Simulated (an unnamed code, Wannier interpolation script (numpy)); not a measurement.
# LuBi: Hall response under strain

Aim: follow the Hall conductivities of LuBi as the cell is strained.

Main program and level: unnamed code; PBEsol, plane waves, spinors with spin–orbit coupling; Wannier interpolation.

## 1. Starting point

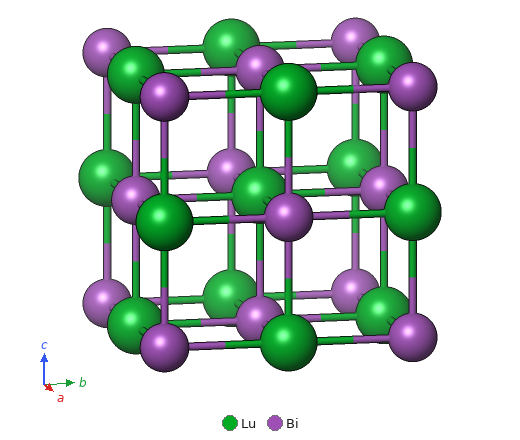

Start, viewed slightly off an axis; lutetium green, bismuth purple. This picture shows the conventional cell, with its axes. Some periodic images of atoms are drawn too.

The cell is taken from the Materials Project. The cell comes from a database of computed structures and need not be a phase that has been made.

## 2. SCF on spinors, the unnamed code

A spin Hall current needs spin–orbit coupling here, so the states are spinors from the start. The run fixes the density and the energy scale for the windows of the Wannier step. A path through the zone is solved too, as a test for the model.

input.yaml

```yaml
crystal:
  lattice:
    - [0.0, 3.1019669897, 3.1019669897]
    - [3.1019669897, 0.0, 3.1019669897]
    - [3.1019669897, 3.1019669897, 0.0]
  atoms:
    - { symbol: Lu, position: [0.5, 0.5, 0.5] }
    - { symbol: Bi, position: [0.0, 0.0, 0.0] }
kpoints:
  mp_grid: { grid: [6, 6, 6] }
  band_path:
    path:
      - [0.0, 0.0, 0.0]
      - [0.5, 0.0, 0.5]
      - [0.625, 0.25, 0.625]
      - [0.375, 0.375, 0.75]
      - [0.0, 0.0, 0.0]
      - [0.5, 0.5, 0.5]
    npoints: 15
scf:
  occupations: { method: fermi_dirac, width: 0.05 }
  n_extra_bands: 20
  max_iter: 120
hamiltonian:
  xc: pbesol
magnetization:
  noncollinear: true
  spin_orbit: true
output:
  write_bands: true
  eigenvalues: true
checkpoint:
  write: ck
```

On the command line:

```console
dft run input.yaml --threads 4 --pin off --max-ram 9216MiB --backend cpu --events-out ev --progress --plain --runs-dir out
```

Numbers of over 12 decimals in the logs are rounded to 6 here.

Log:

```text
scf.n_extra_bands = 20 over 40 filled bands (N_el = 40.0): the run solves 60 bands
Engine: dft, x86_64-unknown-linux-gnu
Pseudopotentials: kind: paw_fr
Pseudopotential: Lu, paw_fr, valence charge 25, recommended cutoff 420 eV (normal), Lu.paw#standard-fr
Pseudopotential: Bi, paw_fr, valence charge 15, recommended cutoff 420 eV (normal), Bi.paw#standard-fr
Functional definition: PBEsol
[...]
k-point 0: bands = [... 36 lower, 13.6454, 13.6454, 13.6454, 13.6454, 13.8744, 13.8744, 14.2549, 14.2549, ... 16 higher]
  k-point 1: bands = [... 36 lower, 11.9131, 11.9131, 12.5583, 12.5583, 13.8799, 13.8799, 14.1416, 14.1416, ... 16 higher]
  k-point 2: bands = [... 36 lower, 10.6913, 10.6913, 11.4882, 11.4882, 14.2627, 14.2627, 14.8721, 14.8721, ... 16 higher]
  k-point 15: bands = [... 36 lower, 10.0109, 10.0109, 10.6048, 10.6048, 13.8899, 13.8899, 14.7203, 14.7203, ... 16 higher]
[key lines of the parts left out:]
SCF converged after 8 iterations
Magnetization: |M| = 0.0000 μB,  M = (+0.0000, +0.0000, +0.0000) μB
Free energy (F): -26912.622002 eV
Fermi energy:    12.644013 eV
```

Run time: 9.7 s. Hardware: 4 threads of Intel Xeon Platinum 8488C (Sapphire Rapids), shared host; peak memory 0.73 GiB; 36 s of CPU time.

Numbers from this step:

| Property | Result |
| --- | --- |
| Fermi energy | 12.64 eV |

The run, held to time reversal, converged; its Fermi energy lies at 12.64 eV on this program's zero.

## 3. Overlaps and projections

The dense sums are done on a tight-binding model made from this coarse mesh. The frozen window covers the Fermi energy, where the model has to be best; the outer window reaches high to give the trial orbitals states to project on.

Trial orbitals: Lu 6s, Lu 6p, Lu 5d, Lu 4f, Bi 6s and Bi 6p (40 spinor functions). The windows are counted from the Fermi energy of the run before: outer to 25.9 eV above it, frozen to 3.0 eV.

input.yaml, the sections that differ from step 2:

```yaml
kpoints:
  mp_grid: { grid: [6, 6, 6] }
checkpoint:
  read: ck
output:
  wannier:
    kmesh: [4, 4, 4]
    projections:
      - { species: Lu, l: s, shell: 6 }
      - { species: Lu, l: p, shell: 6 }
      - { species: Lu, l: d, shell: 5 }
      - { species: Lu, l: f, shell: 4 }
      - { species: Bi, l: s, shell: 6 }
      - { species: Bi, l: p, shell: 6 }
    seedname: w
    disentanglement:
      window: [0.87, 38.5]
      frozen_window: [0.87, 15.64]
      conv_tol: 1.0e-07
      mix: 1.0
    minimise: true
    conv_tol: 1.0e-05
    max_iter: 1500
    write_tb: true
# crystal, scf, hamiltonian, magnetization: as in step 2
```

Log:

```text
Lu: projections on atomic orbitals take those of the free atom [Kr 4d10] 4f14 5s2 5p6 5d1 6s2, of charge +0.00 (hamiltonian.pseudopotentials.projection_atoms); the dataset's partial waves leave at most 6.8e-7 of an orbital's norm unspanned inside its sphere
[...]
WARN: <dir> 422 periodic images of 418 elements of H(R) lie 4.88e-4 to 1.95e-3 Å beyond their element's nearest image, near the 9.77e-4 Å window within which an element is shared among its images; whether they share it moves the interpolated H(k) by 3.3e-2 eV (Frobenius norm, root mean square over the Brillouin zone); at the model's own mesh points H(k) does not change
[key lines of the parts left out:]
SCF converged after 2 iterations
Magnetization: |M| = 0.0000 μB,  M = (+0.0000, +0.0000, +0.0000) μB
Free energy (F): -26912.622002 eV
Fermi energy:    12.644006 eV
```

Run time: 22 s. Hardware: 4 threads; peak memory 1 GiB.

Read from the output:

```yaml
gauge_invariant_spread: 35.53 Å²
total_spread: 44.82 Å²
line_searches_of_the_spread: 81
subspace_iterations: 32
mean_miss_of_frozen_states_between_mesh_points: 0.01171 eV
```

The run warns that some states missed the solver's threshold; the test on the path below shows whether that reached the model.

## 4. Berry-phase sums

The spin Berry curvature peaks sharply where spin–orbit coupling splits states near the Fermi energy, so the sum is repeated on finer meshes, and a temperature smooths the occupation step.

A script picks the subspace from the projections, lowers the spread by a short descent, and takes spin and orbital operators from the orthonormalised projections. Pairs of states closer than 0.02 eV are damped in the spin and orbital sums (the key broadening serves the optics alone). Meshes are rounded to multiples of the Wannier mesh, and the results are averaged over the point group, which imposes its zeros and equalities. The tops of the windows are set anew from the energies on the Wannier mesh. The key l_leaves_out drops the listed p shells from the orbital operator. 

berry.in

```
seed = w
model = projections
fermi_energy = 12.64401
temperature = 300
threads = 4
electrons = 22
meshes = 20 20 20  48 48 48  72 72 72
reduce_mesh = true
outer_window = 0.87 38.41
frozen_window = 0.87 15.64
subspace_iterations = 15
spread_steps = 150
start = atomic
l_leaves_out = 2  # p shells of the metals
broadening = 0.2
bands_file = bands.tsv
path = 0 0 0  0.5 0 0.5  0.625 0.25 0.625  0.375 0.375 0.75  0 0 0  0.5 0.5 0.5
check_window = 1.5
```

On the command line:

```console
python berry.py berry.in
```

Log:

```text
Wannier interpolation of Berry-phase quantities

 bands 98, functions 40, k-points 64 (4 4 4), neighbours 8
 states in the outer window: 70 to 78; frozen: 26 to 34
 subspace: Omega_I = 35.3072 A^2 after 15 iterations; least singular value of the projections 1.71e-01; spread descent 24 steps; share on the trial orbitals 0.9893
 total spread 61.2450 A^2
   n      centre (A)                     spread (A^2)
   1    3.1020    3.1020    3.1020     2.7540
   2    3.1020    3.1020    3.1020     2.7540
   3    3.1020    3.1020    3.1020     3.1858
   4    3.1020    3.1020    3.1020     3.1858
   5    3.1020    3.1020    3.1020     3.1858
   6    3.1020    3.1020    3.1020     3.1858
[...]
sums are averaged over 96 operations of the point group (48 with time reversal)
 Fermi level of the model for 22 electrons at 300 K: 12.7029 eV (+59 meV from the typed one)

 bands on the path within 1.5 eV of the Fermi level: miss against the run's own, r.m.s. 24.8 meV, largest 69 meV (660 levels)
 model ready after 10 s

 anomalous Hall conductivity at the Fermi level (S/cm)
   mesh            T = 0: yz          zx          xy    |  T: yz          zx          xy       seconds   points summed
   20   20   20          0.0         0.0         0.0  |         0.0         0.0         0.0       7.8      8000
   48   48   48          0.0         0.0         0.0  |         0.0         0.0         0.0       4.6      4608
   72   72   72          0.0         0.0         0.0  |         0.0         0.0         0.0      11.7     12480
 mesh 20 20 20: spin Hall z:xy x:yz y:zx     -28.0     -28.0     -28.0; orbital     -70.2     -70.2     -70.2; Nernst   0.000   0.000   0.000
 mesh 48 48 48: spin Hall z:xy x:yz y:zx     -27.2     -27.2     -27.2; orbital     -70.9     -70.9     -70.9; Nernst   0.000   0.000   0.000
 mesh 72 72 72: spin Hall z:xy x:yz y:zx     -27.2     -27.2     -27.2; orbital     -71.2     -71.2     -71.2; Nernst   0.000   0.000   0.000
 largest part removed by the averaging on the shifted mesh 20 20 20 (noise of model and mesh): ahc 0, shc 3, ohc 5

 at the Fermi level, T = 300 K: states below 22.000, density of states 0.375 /eV a cell
[...]
plasma energies xx yy zz (eV):    2.729    2.729    2.729
[...]
spin Hall conductivity ((hbar/e) S/cm); rows current, columns field
   x         0.0        0.0        0.0
             0.0        0.0      -27.2
             0.0       27.2        0.0
   y         0.0        0.0       27.2
             0.0        0.0        0.0
           -27.2        0.0        0.0
   z         0.0      -27.2        0.0
            27.2        0.0        0.0
             0.0        0.0        0.0
 orbital (atom-centred) Hall conductivity ((hbar/e) S/cm); rows current, columns field
   x         0.0        0.0        0.0
             0.0        0.0      -71.2
             0.0       71.2        0.0
   y         0.0        0.0       71.2
             0.0        0.0        0.0
           -71.2        0.0        0.0
   z         0.0      -71.2        0.0
            71.2        0.0        0.0
             0.0        0.0        0.0
[...]
done after 34 s
```

The job ended after 35 s (4 threads; peak memory 0.43 GiB).

Counting electrons on the dense mesh moves the Fermi energy by +59 meV from the typed one; the mesh and smearing of the self-consistent run and the miss of the model all enter. All sums of the script use the moved value.

The model follows the run's bands within 1.5 eV of the Fermi energy to 25 meV r.m.s. and 69 meV at worst, inside the 50 and 400 meV that were set as limits.

On the meshes from coarse to fine the spin Hall component z:xy at 300 K reads -28, -27 and -27 (hbar/e) S/cm. The value is small.

T = 300 K, mesh [72, 72, 72]. Spin Hall conductivity, z:xy = x:yz = y:zx against shift of the Fermi energy, zero at the neutral filling:

| shift of the Fermi energy (eV) | spin Hall conductivity, z:xy = x:yz = y:zx ((hbar/e) S/cm) |
| --- | --- |
| -1.4 | 454 |
| -1.2 | 350 |
| -1.0 | 242 |
| -0.8 | 134 |
| -0.6 | 12.3 |
| -0.4 | -22.6 |
| -0.2 | 1 |
| 0.0 | -27.2 |
| 0.2 | -59.8 |
| 0.4 | -94.1 |
| 0.6 | -135 |
| 0.8 | -195 |
| 1.0 | -301 |
| 1.2 | -440 |
| 1.4 | -356 |

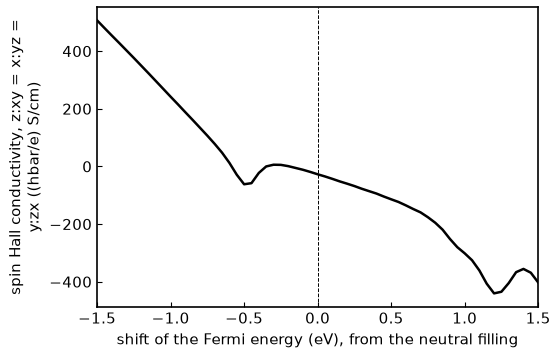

Spin Hall conductivity, z:xy = x:yz = y:zx, plotted against shift of the Fermi energy.

## 5. The state with spin–orbit coupling, the unnamed code

The cell is changed (volume strain +0.030, counted from the unstrained cell), and the chain is run anew.

The cell differs from the one that the last finished run ended in (a 4.387 → 4.430 Å, b 4.387 → 4.430 Å, c 4.387 → 4.430 Å).

input.yaml, the sections that differ from step 3:

```yaml
crystal:
  lattice:
    - [0.0, 3.13268153, 3.13268153]
    - [3.13268153, 0.0, 3.13268153]
    - [3.13268153, 3.13268153, 0.0]
  atoms:
    - { symbol: Lu, position: [0.5, 0.5, 0.5] }
    - { symbol: Bi, position: [0.0, 0.0, 0.0] }
kpoints:
  mp_grid: { grid: [6, 6, 6] }
  band_path:
    path:
      - [0.0, 0.0, 0.0]
      - [0.5, 0.0, 0.5]
      - [0.625, 0.25, 0.625]
      - [0.375, 0.375, 0.75]
      - [0.0, 0.0, 0.0]
      - [0.5, 0.5, 0.5]
    npoints: 15
output:
  write_bands: true
  eigenvalues: true
checkpoint:
  write: ck
# scf, hamiltonian, magnetization: as in step 3
```

On the command line:

```console
dft run input.yaml --threads 4 --pin off --max-ram 9216MiB --backend cpu --events-out ev --progress --plain --runs-dir out
```

Log:

```text
[...]
Crystal: 2 atoms, lattice volume = 61.486 Å³
Basis set: ecut = 420 eV, 1243 PW (Γ)
Bands: 60, of which v1, the nominal top of the filled ones, is band 40 counted from 1 (39 counted from 0)
Symmetry: 48 space group operations + 48 with time reversal
[...]
k-points: 16 of 216
Projection manifold: j_resolved (fully-relativistic pseudo-atomic orbitals)
[...]
k-point 0: bands = [... 36 lower, 13.1988, 13.1988, 13.1988, 13.1988, 13.4264, 13.4264, 13.7287, 13.7287, ... 16 higher]
  k-point 1: bands = [... 36 lower, 11.4543, 11.4543, 12.1102, 12.1102, 13.3923, 13.3923, 13.6784, 13.6784, ... 16 higher]
  k-point 2: bands = [... 36 lower, 10.2826, 10.2826, 11.0752, 11.0752, 13.7659, 13.7659, 14.3862, 14.3862, ... 16 higher]
  k-point 15: bands = [... 36 lower, 9.6131, 9.6131, 10.1915, 10.1915, 13.4206, 13.4206, 14.1692, 14.1692, ... 16 higher]
[key lines of the parts left out:]
SCF converged after 8 iterations
Magnetization: |M| = 0.0000 μB,  M = (+0.0000, +0.0000, +0.0000) μB
Free energy (F): -26912.586415 eV
Fermi energy:    12.200338 eV
```

It took 8.8 s on 4 threads; peak memory 0.75 GiB; 33 s of CPU time.

Read from the output:

| Item | Value |
| --- | --- |
| Fermi energy | 12.20 eV |

The run, held to time reversal, converged; its Fermi energy lies at 12.20 eV on this program's zero.

## 6. Overlaps and projections

The Wannier step is made anew for this run.

Trial orbitals: Lu 6s, Lu 6p, Lu 5d, Lu 4f, Bi 6s and Bi 6p (40 spinor functions). The windows are counted from the Fermi energy of the run before: outer to 25.4 eV above it, frozen to 3.0 eV.

input.yaml, the sections that differ from step 5:

```yaml
kpoints:
  mp_grid: { grid: [6, 6, 6] }
checkpoint:
  read: ck
output:
  wannier:
    kmesh: [4, 4, 4]
    projections:
      - { species: Lu, l: s, shell: 6 }
      - { species: Lu, l: p, shell: 6 }
      - { species: Lu, l: d, shell: 5 }
      - { species: Lu, l: f, shell: 4 }
      - { species: Bi, l: s, shell: 6 }
      - { species: Bi, l: p, shell: 6 }
    seedname: w
    disentanglement: { window: [0.55, 37.55], frozen_window: [0.55, 15.2] }
# crystal, scf, hamiltonian, magnetization: as in step 5
```

Log:

```text
[...]
Crystal: 2 atoms, lattice volume = 61.486 Å³
Basis set: ecut = 420 eV, 1243 PW (Γ)
Bands: 60, of which v1, the nominal top of the filled ones, is band 40 counted from 1 (39 counted from 0)
Symmetry: 48 space group operations + 48 with time reversal
[...]
k-points: 16 of 216
Projection manifold: j_resolved (fully-relativistic pseudo-atomic orbitals)
[...]
k-point 0: bands = [... 36 lower, 13.1988, 13.1988, 13.1988, 13.1988, 13.4264, 13.4264, 13.7287, 13.7287, ... 16 higher]
  k-point 1: bands = [... 36 lower, 11.4543, 11.4543, 12.1102, 12.1102, 13.3923, 13.3923, 13.6784, 13.6784, ... 16 higher]
  k-point 2: bands = [... 36 lower, 10.2826, 10.2826, 11.0752, 11.0752, 13.7659, 13.7659, 14.3862, 14.3862, ... 16 higher]
  k-point 15: bands = [... 36 lower, 9.6131, 9.6131, 10.1915, 10.1915, 13.4206, 13.4206, 14.1692, 14.1692, ... 16 higher]
[key lines of the parts left out:]
SCF converged after 2 iterations
Magnetization: |M| = 0.0000 μB,  M = (+0.0000, +0.0000, +0.0000) μB
Free energy (F): -26912.586415 eV
Fermi energy:    12.200334 eV
```

The job ended after 19 s (4 threads; peak memory 1 GiB; 60 s of CPU time).

The run warns that some states missed the solver's threshold; the test on the path below shows whether that reached the model.

The run wrote the overlaps, projections and energies for the next step.

## 7. Sums over the zone

The script again builds its own model from the overlaps and sums it.

berry.in

```
seed = w
model = projections
fermi_energy = 12.20034
temperature = 300
threads = 4
electrons = 22
meshes = 20 20 20  48 48 48  68 68 68
reduce_mesh = true
outer_window = 0.55 37.46
frozen_window = 0.55 15.20
subspace_iterations = 15
spread_steps = 150
start = atomic
l_leaves_out = 2  # p shells of the metals
broadening = 0.1
bands_file = bands.tsv
path = 0 0 0  0.5 0 0.5  0.625 0.25 0.625  0.375 0.375 0.75  0 0 0  0.5 0.5 0.5
check_window = 1.5
```

On the command line:

```console
python berry.py berry.in
```

Log:

```text
Wannier interpolation of Berry-phase quantities

 bands 98, functions 40, k-points 64 (4 4 4), neighbours 8
 states in the outer window: 66 to 78; frozen: 28 to 34
 subspace: Omega_I = 35.6963 A^2 after 15 iterations; least singular value of the projections 1.78e-01; spread descent 24 steps; share on the trial orbitals 0.9899
 total spread 61.8328 A^2
   n      centre (A)                     spread (A^2)
   1    3.1327    3.1327    3.1327     2.7751
   2    3.1327    3.1327    3.1327     2.7751
   3    3.1327    3.1327    3.1327     3.2274
   4    3.1327    3.1327    3.1327     3.2274
   5    3.1327    3.1327    3.1327     3.2274
   6    3.1327    3.1327    3.1327     3.2274
[...]
sums are averaged over 96 operations of the point group (48 with time reversal)
 Fermi level of the model for 22 electrons at 300 K: 12.2627 eV (+62 meV from the typed one)

 bands on the path within 1.5 eV of the Fermi level: miss against the run's own, r.m.s. 22.9 meV, largest 62 meV (700 levels)
 model ready after 10 s

 anomalous Hall conductivity at the Fermi level (S/cm)
   mesh            T = 0: yz          zx          xy    |  T: yz          zx          xy       seconds   points summed
   20   20   20          0.0         0.0         0.0  |         0.0         0.0         0.0       8.0      8000
   48   48   48          0.0         0.0         0.0  |         0.0         0.0         0.0       5.9      4608
   68   68   68          0.0         0.0         0.0  |         0.0         0.0         0.0      12.3     10560
 mesh 20 20 20: spin Hall z:xy x:yz y:zx      -7.5      -7.5      -7.5; orbital    -105.5    -105.5    -105.5; Nernst   0.000   0.000   0.000
 mesh 48 48 48: spin Hall z:xy x:yz y:zx      -6.7      -6.7      -6.7; orbital    -105.4    -105.4    -105.4; Nernst   0.000   0.000   0.000
 mesh 68 68 68: spin Hall z:xy x:yz y:zx      -6.3      -6.3      -6.3; orbital    -105.5    -105.5    -105.5; Nernst   0.000   0.000   0.000
 largest part removed by the averaging on the shifted mesh 20 20 20 (noise of model and mesh): ahc 0, shc 2, ohc 3

 at the Fermi level, T = 300 K: states below 22.000, density of states 0.376 /eV a cell
[...]
plasma energies xx yy zz (eV):    2.647    2.647    2.647
[...]
spin Hall conductivity ((hbar/e) S/cm); rows current, columns field
   x         0.0        0.0        0.0
             0.0        0.0       -6.3
             0.0        6.3        0.0
   y         0.0        0.0        6.3
             0.0        0.0        0.0
            -6.3        0.0        0.0
   z         0.0       -6.3        0.0
             6.3        0.0        0.0
             0.0        0.0        0.0
 orbital (atom-centred) Hall conductivity ((hbar/e) S/cm); rows current, columns field
   x         0.0        0.0        0.0
             0.0        0.0     -105.5
             0.0      105.5        0.0
   y         0.0        0.0      105.5
             0.0        0.0        0.0
          -105.5        0.0        0.0
   z         0.0     -105.5        0.0
           105.5        0.0        0.0
             0.0        0.0        0.0
[...]
done after 36 s
```

Elapsed: 36 s, on 4 threads; peak memory 0.43 GiB; 1.9 min of CPU time.

Counting electrons on the dense mesh moves the Fermi energy by +62 meV from the typed one; the mesh and smearing of the self-consistent run and the miss of the model all enter. All sums of the script use the moved value.

The model follows the run's bands within 1.5 eV of the Fermi energy to 23 meV r.m.s. and 62 meV at worst, inside the 50 and 400 meV that were set as limits.

On the meshes from coarse to fine the spin Hall component z:xy at 300 K reads -8, -7 and -6 (hbar/e) S/cm. The value is small.

(Part 1 of 2 ends here.)

[Logs and program files are shortened in this print: banners, set-up blocks, solver, clock and traceback lines can be left out without a mark of their own.]

[Logs are printed without paths, hosts, clocks, repeated set-up lines and the standing remarks that a program may print on its own settings, such as how far it seeks lower states.]

[Hosts, paths, dates, database ids (printed as entryN), source tags and the programs' standing remarks are cut or masked in the printed files.]

[Where a cell is said to come from a database of computed structures, the database is the Materials Project.]

[Lattice constants of own cells that a recipe calls measured were typed without a cited source.]
